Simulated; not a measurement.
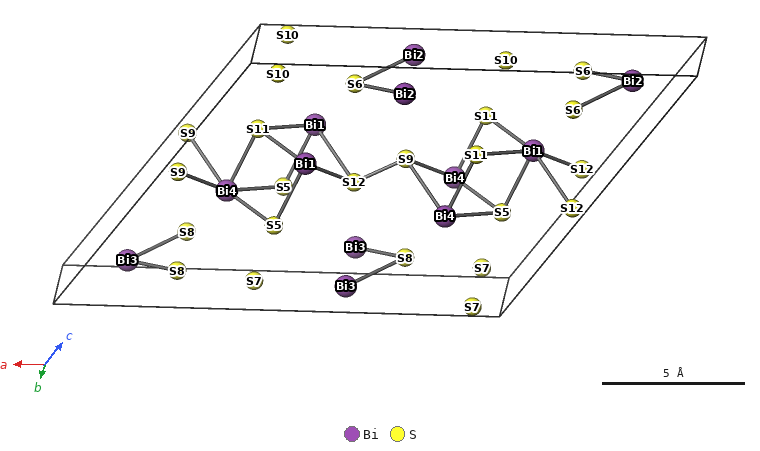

Fig. 1: The input geometry (ball-and-stick view of the cell 2 times as large as that of the calculation, set on its symmetry axes, seen at an oblique angle; atoms are numbered from 1 in the order of the input).

**Single-point calculation, with input and output: BiS2**

The run: single-point calculation of BiS2 (C2/m, 12 atoms in the cell). Method and program: DFT PBE, scalar-relativistic, plane waves, PAW, no spin polarisation.

The structure derives from a Materials Project entry. Figures and captions count atoms from 1; the log counts them from 0 in places.

The program's output
```
basis.fft_grid_basis auto: the FFT boxes are laid along the combinations [[1, -1, 0], [0, 1, 0], [1, 0, 1]] of the cell's own vectors, 4.044, 8.189 and 9.554 Å long. The dense box has 30×60×64 points. Along the cell's own vectors, as sized, it would have 60×60×80, 2.50 times as many. Of the 4 symmetry operations that the crystal satisfies within crystal.symmetry.tolerance (time reversal apart; of a slab, those that keep its plane) the dense box along the cell's own vectors carries 4, and the one as laid loses 2 of those. basis.fft_grid_basis: typed keeps the cell's own vectors: state it where this run's energies or levels are differenced outside the engine with another run's, or held beside a run that keeps those vectors.
Engine: dft, x86_64-unknown-linux-gnu
Pseudopotentials: kind: paw
Pseudopotential: Bi, paw, valence charge 15, recommended cutoff 420 eV (normal), Bi.paw
Pseudopotential: S, paw, valence charge 6, recommended cutoff 420 eV (normal), S.paw
Functional definition: PBE
  parameter kappa = 0.804
  parameter beta = 0.06672455060314922
  exchange = pbe_x(kappa = kappa, mu = beta*pi^2/3)
  correlation = pbe_c(beta = beta)
Crystal: 12 atoms, lattice volume = 298.254 Å³
Basis set: ecut = 420 eV, 5839 PW (Γ), FFT grids on a1−a2, a2, a1+a3, exchange–correlation on 60×120×128 points (8 copies of the dense FFT grid, shifted against one another)
Bands: 66, of which v1, the nominal top of the filled ones, is band 54 counted from 1 (53 counted from 0)
Symmetry: 4 space group operations
Space group: C2/m (ITA 12), of the structure as read, at distance tolerance 6.7e-5 Å
k-points: 26 of 72
Non-local potential: Bi, projectors of the file, l = 0: 2, l = 1: 2, l = 2: 2, l = 3: 2
Non-local potential: S, projectors of the file, l = 0: 2, l = 1: 2, l = 2: 2
PAW form: soft (Blöchl's): semilocal exchange-correlation on the pseudo side does not see the compensation charge
PAW one-centre angular grid: Bi, 590 points (default); XC on 64 Gauss nodes
PAW one-centre angular grid: S, 110 points (default); XC on 64 Gauss nodes
Initial density: superposition of atomic densities (neutral atoms: chi_scale 0, normalization atom), corrected by the library's trained network
Initial wavefunctions: pseudopotential atomic-orbital guess
Functional: x = pbe(κ = 0.804, μ = 0.2195149727645171), c = pbe(β = 0.06672455060314922)
SCF iter   1: F=—  HF=-56805.943893 eV  |F-HF|=—  |Δ(HF+E_count)|=         —  Δρ=2.03e-3  dr2=2.54e-2  ethr=1.77e-3  ⟨swp⟩=8.0  Hψ=7158  notcnv=0
preconditioner: auto → Resta (q_TF=auto, 2.303 Å⁻¹)  ε∞=5.1  [insulator: Δε(μ)=1.220 eV  Ē_g=8.734 eV  σ=0.100 eV  W_gap=1.00  n_scr=66 (ndim 8)  ℏωp=17.7 eV  f_vac=0.006  D(μ)=0.00/eV (n_scr^D=0)  ε∞_Penn≈5.1]
SCF iter   2: F=—  HF=-56805.938346 eV  |F-HF|=—  |Δ(HF+E_count)|=   5.55e-3  Δρ=1.08e-3  dr2=7.45e-3  ethr=2.36e-5  ⟨swp⟩=2.1  Hψ=3118  notcnv=0
SCF iter   3: F=—  HF=-56805.938582 eV  |F-HF|=—  |Δ(HF+E_count)|=   2.36e-4  Δρ=3.74e-4  dr2=5.46e-4  ethr=6.90e-6  ⟨swp⟩=2.9  Hψ=2873  notcnv=0
automatic band count: iteration 3 solves 63 bands in place of 66: the levels show a gap, and the empty bands left out lie too high to hold charge; the band table lists the bands solved (type scf.n_extra_bands for more)
SCF iter   4: F=—  HF=-56805.938528 eV  |F-HF|=—  |Δ(HF+E_count)|=   5.45e-5  Δρ=1.58e-4  dr2=9.04e-5  ethr=5.05e-7  ⟨swp⟩=2.9  Hψ=3023  notcnv=0
SCF iter   5: F=—  HF=-56805.938748 eV  |F-HF|=—  |Δ(HF+E_count)|=   2.20e-4  Δρ=4.11e-5  dr2=4.85e-6  ethr=8.37e-8  ⟨swp⟩=2.0  Hψ=2974  notcnv=0
SCF iter   6: F=—  HF=-56805.938749 eV  |F-HF|=—  |Δ(HF+E_count)|=   1.47e-6  Δρ=1.21e-5  dr2=4.67e-7  ethr=4.49e-9  ⟨swp⟩=2.0  Hψ=2868  notcnv=0
SCF iter   7: F=-56805.938750 eV  HF=-56805.938750 eV  |F-HF|=8.95e-9  |Δ(HF+E_count)|=   1.83e-7  Δρ=1.77e-6  dr2=1.65e-8  ethr=9.26e-11  ⟨swp⟩=9.8  Hψ=7730  notcnv=0
SCF 1 converged in 7 iterations: F = -56805.938750 eV  dr2 = 1.65e-8
  greatest PAW one-centre occupation: 0.990 electrons in one spin orbital (limit 2), on the Bi atom at site 3 (counted from 0), in its partial waves of l = 2
```

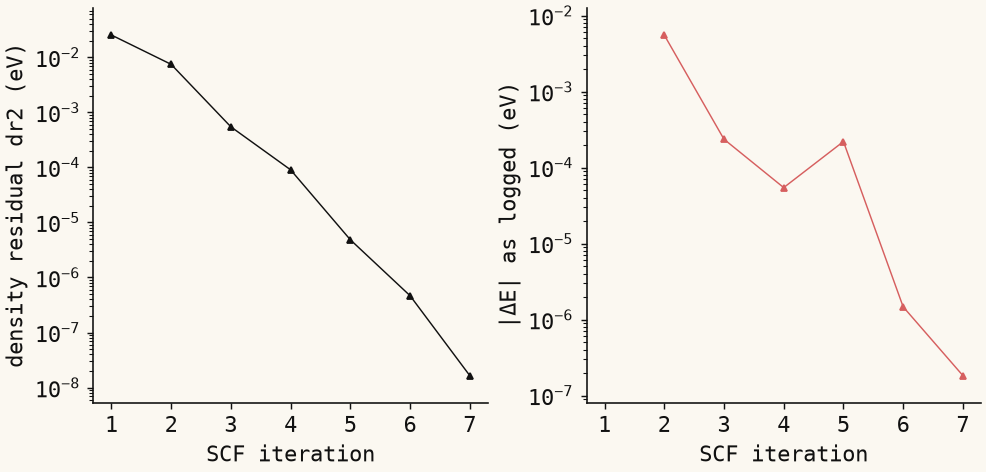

Fig. 2: Convergence of the self-consistent field: density residual dr2 and size of the energy change against the SCF iteration. The residual falls at every step.

```
SCF converged after 7 iterations
Free energy (F): -56805.938750 eV
Harris-Foulkes:  -56805.938750 eV  (|F-HF|=8.95e-9)
Internal energy: -56805.938750 eV  (E = F + TS)
E sigma→0 (E₀):  -56805.938750 eV
Fermi energy:    8.110870 eV
--- Per-component energies (eV) ---
  E_band       = -499.709551
  E_kinetic    = 2054.294741
  E_local      = -7594.745159  (includes V_loc(G=0)·N_el)
  E_nonlocal   = 2479.337856
  E_hartree    = 2510.888143
  E_xc         = -1382.289150
  E_vxc        = -1275.824574  (∫ρ·V_xc dr)
  E_paw        = -47454.240804  (= ΣΔE_a)
  E_vpaw       = -1184.545794  (= ΣTr[D̂ρ^β])
  E_aug_tail   = -0.001738  (compensation charges beyond the density's cutoff)
  E_ewald      = -7419.182638
  E_smearing   = -0.000000  (= −TS)
  E_closure    = -0.000000  (closes the sum)
  Σ components = -56805.938750   (vs F -56805.938750, Δ=0.00e0)
--- Forces (eV/Å), atoms counted from 1 ---
  atom   1  Bi    -0.05119196    -0.00000000     0.10813427
  atom   2  Bi    -0.06661774    -0.00000000    -0.14783761
  atom   3  Bi     0.06661774     0.00000000     0.14783761
  atom   4  Bi     0.05119196     0.00000000    -0.10813427
  atom   5  S     -0.05161272    -0.00000000    -0.13340723
  atom   6  S      0.02751424     0.00000000    -0.16922235
  atom   7  S      0.24708132    -0.00000000     0.16023612
  atom   8  S     -0.02751424    -0.00000000     0.16922235
  atom   9  S     -0.18549006     0.00000000     0.16285778
  atom  10  S     -0.24708132     0.00000000    -0.16023612
  atom  11  S      0.05161272     0.00000000     0.13340723
  atom  12  S      0.18549006    -0.00000000    -0.16285778
  max |Σ_I F_I| component: 8.33e-17 eV/Å
--- Stress (GPa, compression-positive) ---
        1.636594      -0.000000      -0.040126
       -0.000000       1.370757       0.000000
       -0.040126       0.000000       1.361451
  P = ⅓ Tr σ = 1.4563 GPa (14.563 kbar)
--- Band table (eV; the first three rows and the last of 26) ---
  k-point 0: bands = ["-15.4272", "-15.4211", "-15.4086", "-15.4056", "-15.4034", "-15.3978", "-15.3839", "-15.3820", "-15.3755", "-15.3702", "-15.3667", "-15.3535", "-15.3503", "-15.3419", "-15.3418", "-15.3371", "-15.3309", "-15.3207", "-15.3197", "-15.3077", "-7.5919", "-7.2579", "-5.9342", "-5.9108", "-4.7001", "-4.5557", "-4.2218", "-4.0994", "-1.7921", "-1.6540", "-1.4993", "-0.8214", "2.2263", "3.0423", "3.2175", "3.3879", "4.0016", "4.1874", "4.3994", "4.4151", "4.5447", "4.6079", "5.0844", "5.4141", "5.5976", "5.6393", "6.0277", "6.2127", "6.4734", "6.5704", "6.8150", "7.1434", "7.3590", "7.4930", "8.8866", "8.9055", "9.4182", "9.6933", "9.7369", "10.0951", "10.0974", "10.2639", "10.7086"]
  k-point 1: bands = ["-15.4272", "-15.4211", "-15.4085", "-15.4056", "-15.4034", "-15.3979", "-15.3840", "-15.3820", "-15.3754", "-15.3702", "-15.3668", "-15.3535", "-15.3504", "-15.3419", "-15.3417", "-15.3371", "-15.3309", "-15.3207", "-15.3197", "-15.3077", "-7.5428", "-7.3114", "-5.9675", "-5.9433", "-4.5547", "-4.3459", "-4.3276", "-4.2632", "-1.7679", "-1.7244", "-1.2341", "-1.0949", "2.3179", "2.5657", "3.2549", "3.2771", "4.1225", "4.2320", "4.5846", "4.6542", "4.6954", "4.9182", "5.2148", "5.3227", "5.8466", "6.0082", "6.0388", "6.0592", "6.0762", "6.3191", "6.6536", "6.7201", "7.1729", "7.3389", "9.0539", "9.3519", "9.5784", "9.6506", "9.8391", "9.9251", "10.0663", "10.1332", "10.8189"]
  k-point 2: bands = ["-15.4192", "-15.4134", "-15.4128", "-15.4109", "-15.4039", "-15.3952", "-15.3852", "-15.3843", "-15.3742", "-15.3723", "-15.3623", "-15.3485", "-15.3471", "-15.3445", "-15.3435", "-15.3370", "-15.3310", "-15.3254", "-15.3171", "-15.3103", "-7.4747", "-7.1695", "-5.8463", "-5.8202", "-4.5616", "-4.3760", "-4.1333", "-3.9328", "-2.1432", "-1.8845", "-1.5677", "-1.0474", "2.3419", "2.9632", "3.1387", "3.2877", "3.5314", "3.7305", "3.7485", "4.3174", "4.5892", "4.6242", "5.2269", "5.3310", "5.5307", "5.6262", "5.7058", "5.9970", "6.2158", "6.3059", "6.4360", "6.8133", "7.0498", "7.2256", "9.4475", "9.6602", "9.7484", "9.9889", "10.1706", "10.2195", "10.5438", "10.6000", "10.7519"]
  k-point 25: bands = ["-15.4273", "-15.4209", "-15.4093", "-15.4059", "-15.4031", "-15.3970", "-15.3840", "-15.3820", "-15.3753", "-15.3702", "-15.3671", "-15.3533", "-15.3511", "-15.3422", "-15.3411", "-15.3368", "-15.3308", "-15.3207", "-15.3196", "-15.3077", "-7.4316", "-7.1952", "-6.3541", "-6.3215", "-4.4154", "-4.4092", "-3.3094", "-3.2122", "-3.0113", "-2.9426", "-0.8914", "-0.8331", "2.8396", "3.1207", "3.4425", "3.5237", "3.8077", "3.8752", "3.9689", "3.9915", "5.1556", "5.2076", "5.3723", "5.4208", "5.6135", "5.8127", "6.0557", "6.0689", "6.3055", "6.3197", "6.3281", "6.6126", "7.1177", "7.1289", "9.0365", "9.1737", "9.3927", "9.5893", "10.3246", "10.3437", "10.3511", "10.6350", "10.7941"]
```

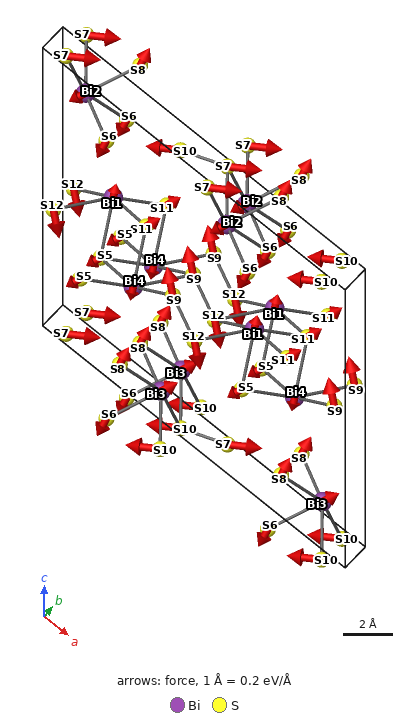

Fig. 3: Forces on the atoms as red arrows (ball-and-stick view of the cell 2 times as large as that of the calculation, set on its symmetry axes, seen slightly off an axis; bonded neighbours outside the cell are drawn too; atoms are numbered from 1 in the order of the input). The largest act on S7, S10 (0.29 eV/Å); S9, S12 (0.25 eV/Å); S6, S8 (0.17 eV/Å); Bi2, Bi3 (0.16 eV/Å), among others. The geometry is not a stationary point of this energy.

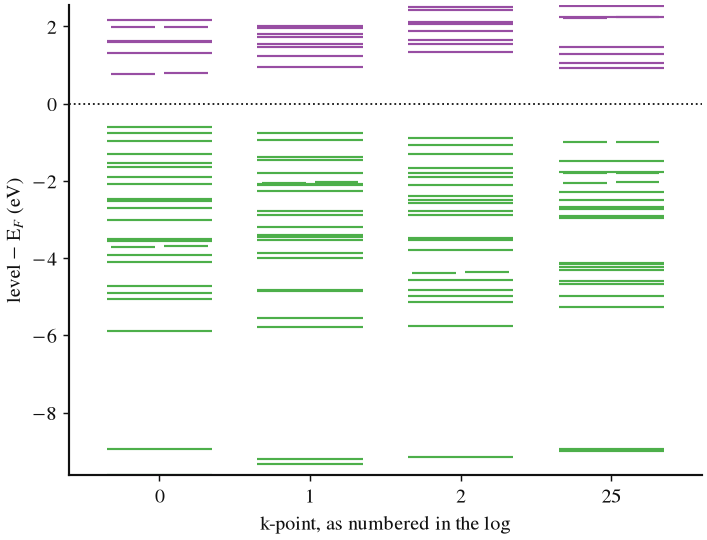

Fig. 4: Kohn–Sham levels near the Fermi level (dotted) at the few k-points that the log prints; levels within 0.02 eV of each other stand side by side. Among these points the highest filled and lowest empty levels are 1.39 eV apart; the gap on the full mesh, 1.24 eV, has an edge at a point that isn't printed.

The run was set up as follows.

The input
```yaml
crystal:
  lattice:
    - [7.9355029432, -2.0220538047, 0.0]
    - [7.9355029432, 2.0220538047, 0.0]
    - [-7.032557463, 0.0, 9.2936995377]
  atoms:
    - { symbol: Bi, position: [0.70023098, 0.70023098, 0.598865] }
    - { symbol: Bi, position: [0.60860479, 0.60860479, 0.89381618] }
    - { symbol: Bi, position: [0.39139521, 0.39139521, 0.10618382] }
    - { symbol: Bi, position: [0.29976903, 0.29976903, 0.401135] }
    - { symbol: S, position: [0.65795539, 0.65795539, 0.3445309] }
    - { symbol: S, position: [0.21116786, 0.21116786, 0.8498508] }
    - { symbol: S, position: [0.07768705, 0.07768705, 0.03838744] }
    - { symbol: S, position: [0.78883214, 0.78883214, 0.1501492] }
    - { symbol: S, position: [0.96435807, 0.96435807, 0.55068574] }
    - { symbol: S, position: [0.92231295, 0.92231295, 0.96161256] }
    - { symbol: S, position: [0.34204461, 0.34204461, 0.6554691] }
    - { symbol: S, position: [0.03564193, 0.03564193, 0.44931426] }
basis:
  ecutwfc: 420
kpoints:
  mp_grid: { grid: [6, 6, 2] }
hamiltonian:
  xc: pbe
scf:
  occupations: { method: gaussian, width: 0.1 }
output:
  forces: true
  stress: true
  eigenvalues: true
```

Launched with:
```bash
dft run input.yaml --threads 8 --pin off --max-ram 22528MiB --backend cpu --events-out ev --progress --plain --runs-dir out
```

Results in brief

```tsv
quantity	value
outcome	converged
space group (tolerance 0.01 Å)	C2/m (12)
electrons treated	108
free energy	−56805.9387 eV
Fermi energy	8.111 eV
gap on the k-point mesh	1.24 eV
pressure	1.46 GPa
largest force (length of the vector)	0.294 eV/Å
hardware	8 threads of Intel Xeon @ 2.70GHz, 189 GiB of memory available, shared host
wall time	6.4 s (CPU time 41 s)
peak memory	1.4 GiB
```

Notes

Spin–orbit coupling is left out, which matters for Bi.
